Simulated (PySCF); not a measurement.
# C2F3N: geometry, NMR shifts, spin-spin couplings, electronic excitations and core binding energies

What NMR shifts, spin-spin couplings, electronic excitations and core binding energies should C2F3N (`[C-]#[N+]C(F)(F)F`) show?

The runs use PySCF 2.14.0, with density-fitted response routines of our own; the level of theory stands in each step. All values are computed, except where a source is named. Atoms are numbered from 0 throughout.

**Measured values to compare with.**

Beach, A photoelectron spectroscopic study of bonding in inorganic and organometallic compounds, PhD thesis, LBL 1985 reports, for the gas: C1s binding energy of C0 294.28 eV; C1s binding energy of C2 301.35 eV; N1s binding energy of N1 407.97 eV; F1s binding energy of F3 695.53 eV.

How close the calculation comes is told below.

**1. The molecule as given**

6 atoms, charge 0, multiplicity 1; geometry from: MMFF94s.

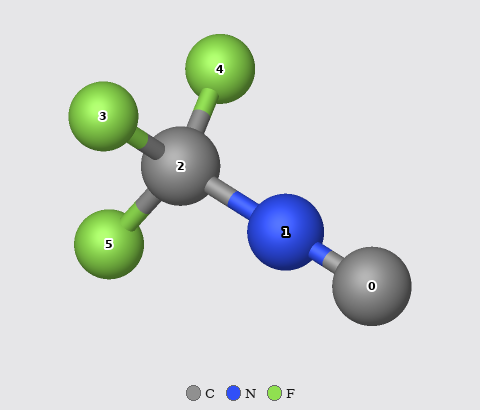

As it starts; carbon grey, nitrogen blue, fluorine green, atoms numbered.

**2. Optimising the geometry at PBE0-D3(BJ)/def2-SVP**

Job settings and geometry (Å):

```
{"job": {"xc": "PBE0", "basis": "def2-SVP", "d3": "d3bj", "grid": 1, "kind": "geom"}, "charge": 0, "multiplicity": 1}
C      2.179166     0.019374     0.031282
N      1.005045     0.008936     0.014428
C     -0.424372    -0.003773    -0.006092
F     -0.899981    -1.005773    -0.786153
F     -0.936379    -0.178927     1.237240
F     -0.923480     1.160163    -0.490704
```

Started as:

```bash
$ OMP_NUM_THREADS=1 python probes_run.py task.json out
```

This one command runs all jobs of the session in turn.

Standard output:

```text
step   0  E = -429.67681624  max force = 0.041378
step   1  E = -429.67908581  max force = 0.021048
step   2  E = -429.68116950  max force = 0.006459
step   3  E = -429.68154008  max force = 0.003258
step   4  E = -429.68165109  max force = 0.001938
step   5  E = -429.68178486  max force = 0.002919
step   6  E = -429.68186518  max force = 0.002299
step   7  E = -429.68188583  max force = 0.001151
step   8  E = -429.68188826  max force = 0.000174
optimisation converged
```

It took 14 s on 1 thread, shared host.

Step by step:

```tsv
step	energy from step 0 (eV)	largest force component (eV/Å)
0	0.0000	2.1277
1	-0.0618	1.0823
2	-0.1185	0.3321
3	-0.1285	0.1675
4	-0.1316	0.0997
5	-0.1352	0.1501
6	-0.1374	0.1182
7	-0.1380	0.0592
8	-0.1380	0.0089
```

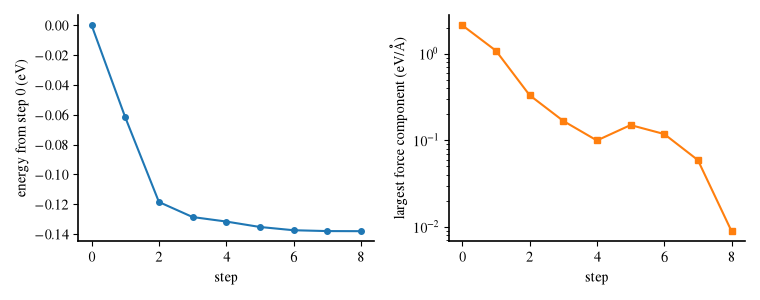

Energy and largest force along the relaxation.

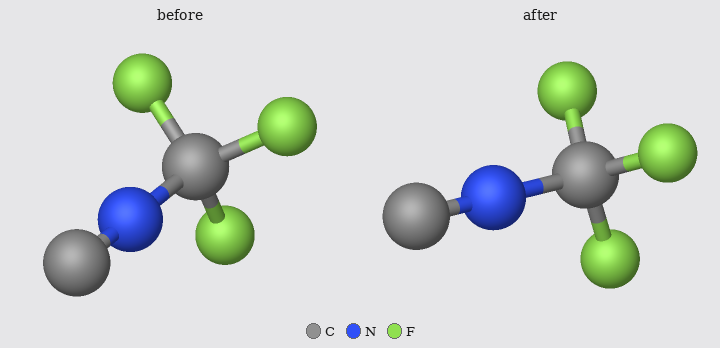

Before and after, at one scale.

Distances of close pairs at the start and the end, largest changes first:

```tsv
bond	before (Å)	after (Å)	change (Å)
C2–F4	1.356	1.321	-0.035
C2–F5	1.356	1.321	-0.035
C2–F3	1.356	1.321	-0.035
N1–C2	1.430	1.404	-0.026
C0–N1	1.174	1.177	+0.003
```

The end geometry stands in the next job.

```tsv
at the end point	value
point group (found at 0.08 Å tolerance)	C3v
rotational constants (GHz, main isotopes)	5.753, 3.228, 3.228
dipole moment (D)	1.11
```

**3. Shielding tensors: PBE0/pcSseg-1**

Job settings and geometry (Å):

```
{"job": {"kind": "nmr", "xc": "PBE0", "basis": "pcSseg-1"}, "charge": 0, "multiplicity": 1}
C      1.997464    -0.587483    -0.505634
N      0.900516    -0.262453    -0.229012
C     -0.408533     0.120351     0.103321
F     -1.277956    -0.670850    -0.500002
F     -0.585319     0.034113     1.409431
F     -0.626173     1.366319    -0.278107
```

Level: GIAO PBE0/pcSseg-1 NMR shielding, non-relativistic, gas phase.

Standard output:

```text
coarse grid: 6496 points
cycle   1  E = -429.7735067771  dE =  1.130e+00  |g| = 9.244e-01  |ddm| = 2.277e+00
cycle   2  E = -429.6123879752  dE =  1.611e-01  |g| = 1.409e+00  |ddm| = 1.027e+00
cycle   3  E = -429.9135252860  dE = -3.011e-01  |g| = 1.603e-01  |ddm| = 6.383e-01
cycle   4  E = -429.9173596233  dE = -3.834e-03  |g| = 7.936e-02  |ddm| = 1.248e-01
cycle   5  E = -429.9186502205  dE = -1.291e-03  |g| = 1.397e-02  |ddm| = 4.929e-02
cycle   6  E = -429.9186826967  dE = -3.248e-05  |g| = 1.464e-03  |ddm| = 8.677e-03
cycle   7  E = -429.9186831463  dE = -4.497e-07  |g| = 3.995e-04  |ddm| = 1.482e-03
final grid: 68224 points
cycle   8  E = -429.9720045581  dE = -3.002e-05  |g| = 4.418e-03  |ddm| = 1.645e-02
cycle   9  E = -429.9720031765  dE =  1.382e-06  |g| = 5.748e-03  |ddm| = 5.942e-03
cycle  10  E = -429.9720082297  dE = -5.053e-06  |g| = 3.948e-04  |ddm| = 2.813e-03
cycle  11  E = -429.9720082591  dE = -2.934e-08  |g| = 1.491e-04  |ddm| = 4.798e-04
cycle  12  E = -429.9720082615  dE = -2.380e-09  |g| = 1.129e-04  |ddm| = 1.531e-04
cycle  13  E = -429.9720082641  dE = -2.598e-09  |g| = 2.235e-05  |ddm| = 6.806e-05
cycle  14  E = -429.9720082642  dE = -9.300e-11  |g| = 2.823e-06  |ddm| = 1.242e-05
converged SCF energy = -429.9720082642

GIAO shielding tensors (ppm)
atom      isotropic    diamagn.    paramagn.     s11        s22        s33       span
  0 C       -6.361     256.315    -262.676   -131.975   -131.902    244.794    376.769
  1 N       64.273     338.110    -273.837    -82.584    -82.504    357.908    440.492
  2 C       71.283     233.398    -162.115     53.917     79.942     79.989     26.072
  3 F      239.041     470.046    -231.005    174.179    200.346    342.597    168.418
  4 F      239.159     470.043    -230.884    174.447    200.683    342.347    167.900
  5 F      239.384     470.027    -230.643    174.562    200.956    342.634    168.073
```

Run time: 4 s. Hardware: 1 thread, shared host.

Shifts follow as δ = σ(reference) − σ, with reference shieldings (ppm) from runs at the same level and on the same kind of geometry: 13C TMS 184.4, 19F CFCl3 177.2, 15N NH3 265.7. The references are single molecules in the gas phase, so shifts against H2O, NH3, PH3, H3PO4 or CFCl3 are not on the usual liquid scales and can be off by tens of ppm. Atoms listed in one row are averaged.

```tsv
atoms	environment	σ (ppm)	δ (ppm)	δ scaled to CDCl3
C0	isocyanide carbon	-6.4	190.8	184.7
C2	CF3 carbon	71.3	113.1	109.3
N1	isocyanide nitrogen	64.3	201.4	–
F3, F4, F5	fluorine of a CF3 group	239.2	-61.9	–
```

The scaled column applies a straight-line fit of computed shieldings to shifts measured in CDCl3, and one for carbons that bear F (root-mean-square error 0.21 ppm for H, 2.0 ppm for C).

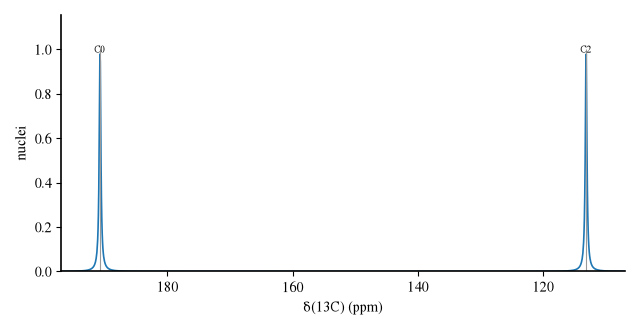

13C lines at the computed shifts, without couplings. Lines are broadened to a width of 0.31 ppm (Lorentzian).

Charges from the same density, by scheme (e):

```tsv
atoms	Mulliken	IAO	Hirshfeld	ESP fit
C0	0.12	0.04	-0.01	-0.26
N1	-0.46	-0.18	-0.10	0.21
C2	1.02	0.90	0.32	0.47
F3, F4, F5	-0.23	-0.25	-0.07	-0.14
```

IAO charges:

```tsv
atom	value (e)
C0	0.04
N1	-0.18
C2	0.90
F3	-0.25
F4	-0.25
F5	-0.25
```

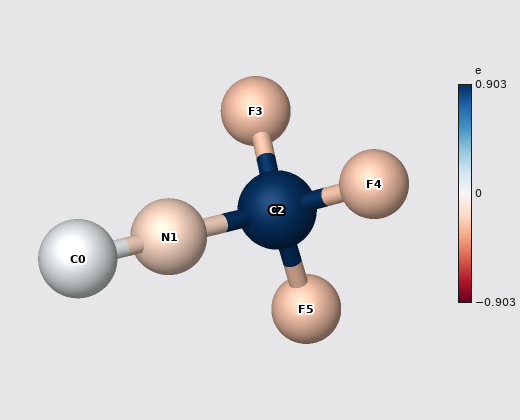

IAO charges, as colours on the atoms.

Mayer bond orders: C0–N1 2.27, N1–C2 0.85, C2–F3 1.07, C2–F4 1.07, C2–F5 1.07.

**4. Indirect couplings: B3LYP/pcJ-1**

The job, as its differences from that of step 3:

```diff
@@ -1,2 +1,2 @@
-{"job": {"kind": "nmr", "xc": "PBE0", "basis": "pcSseg-1"}, "charge": 0, "multiplicity": 1}
+{"job": {"kind": "j", "xc": "B3LYP", "basis": "pcJ-1"}, "charge": 0, "multiplicity": 1}
 C      1.997464    -0.587483    -0.505634
```

Method: B3LYP/pcJ-1 indirect spin-spin coupling, non-relativistic, gas phase.

Standard output:

```text
coarse grid: 6496 points
cycle   1  E = -430.2299210853  dE =  1.093e+00  |g| = 9.782e-01  |ddm| = 2.350e+00
cycle   2  E = -430.0063131133  dE =  2.236e-01  |g| = 1.598e+00  |ddm| = 1.105e+00
cycle   3  E = -430.3788415122  dE = -3.725e-01  |g| = 1.769e-01  |ddm| = 6.999e-01
cycle   4  E = -430.3826021462  dE = -3.761e-03  |g| = 1.059e-01  |ddm| = 1.397e-01
cycle   5  E = -430.3848696256  dE = -2.267e-03  |g| = 1.687e-02  |ddm| = 6.341e-02
cycle   6  E = -430.3849187442  dE = -4.912e-05  |g| = 1.674e-03  |ddm| = 1.054e-02
cycle   7  E = -430.3849192447  dE = -5.005e-07  |g| = 3.887e-04  |ddm| = 1.429e-03
final grid: 68224 points
cycle   8  E = -430.4375019622  dE = -1.457e-04  |g| = 5.307e-03  |ddm| = 1.414e-02
cycle   9  E = -430.4374989437  dE =  3.018e-06  |g| = 6.975e-03  |ddm| = 5.763e-03
cycle  10  E = -430.4375054797  dE = -6.536e-06  |g| = 4.681e-04  |ddm| = 3.211e-03
cycle  11  E = -430.4375054760  dE =  3.728e-09  |g| = 4.264e-04  |ddm| = 5.019e-04
cycle  12  E = -430.4375055133  dE = -3.737e-08  |g| = 1.317e-04  |ddm| = 3.015e-04
cycle  13  E = -430.4375055166  dE = -3.262e-09  |g| = 1.286e-05  |ddm| = 6.605e-05
cycle  14  E = -430.4375055166  dE = -2.819e-11  |g| = 2.233e-06  |ddm| = 8.435e-06
converged SCF energy = -430.4375055166

Indirect spin-spin couplings (Hz)
  i      j    bonds     total        FC       PSO       DSO        SD
  0 C    1 N    1     -3.811     0.293     0.539    -0.032    -4.612
  0 C    2 C    2     -6.183    -8.806     1.901    -0.138     0.859
  0 C    3 F    3     -0.974     0.461     0.525    -0.438    -1.522
  0 C    4 F    3     -0.954     0.485     0.524    -0.438    -1.526
  0 C    5 F    3     -0.875     0.453     0.609    -0.440    -1.498
  1 N    2 C    1    -35.942   -36.929     1.514    -0.195    -0.332
  1 N    3 F    2    -22.773   -22.922     1.360    -0.033    -1.178
  1 N    4 F    2    -22.891   -23.044     1.361    -0.033    -1.175
  1 N    5 F    2    -22.967   -23.116     1.362    -0.033    -1.181
  2 C    3 F    1   -338.478  -305.827   -41.182     1.484     7.047
  2 C    4 F    1   -338.281  -305.559   -41.232     1.483     7.027
  2 C    5 F    1   -338.537  -305.834   -41.218     1.483     7.032
  3 F    4 F    2     36.363    43.242   -49.615    -0.604    43.339
  3 F    5 F    2     36.022    42.914   -49.664    -0.604    43.376
  4 F    5 F    2     35.561    42.262   -49.389    -0.606    43.294
```

It took 10 s on 1 thread, shared host.

Couplings of 1 Hz or more, nine at most for each number of bonds, with means over like pairs (isotopes 13C, 19F, 15N):

```tsv
pair	bonds	J (Hz)	Fermi contact (Hz)
C2–F3	1	-338.4	-305.7
N1–C2	1	-35.9	-36.9
C0–N1	1	-3.8	0.3
F3–F4	2	36.0	42.8
N1–F3	2	-22.9	-23.0
C0–C2	2	-6.2	-8.8
```

Quadrupole couplings from the field gradients of the same density:

```tsv
atom	isotope	eQq/h (MHz)	η
N1	14N	1.430	0.00
```

(Part 1 of 2 ends here.)
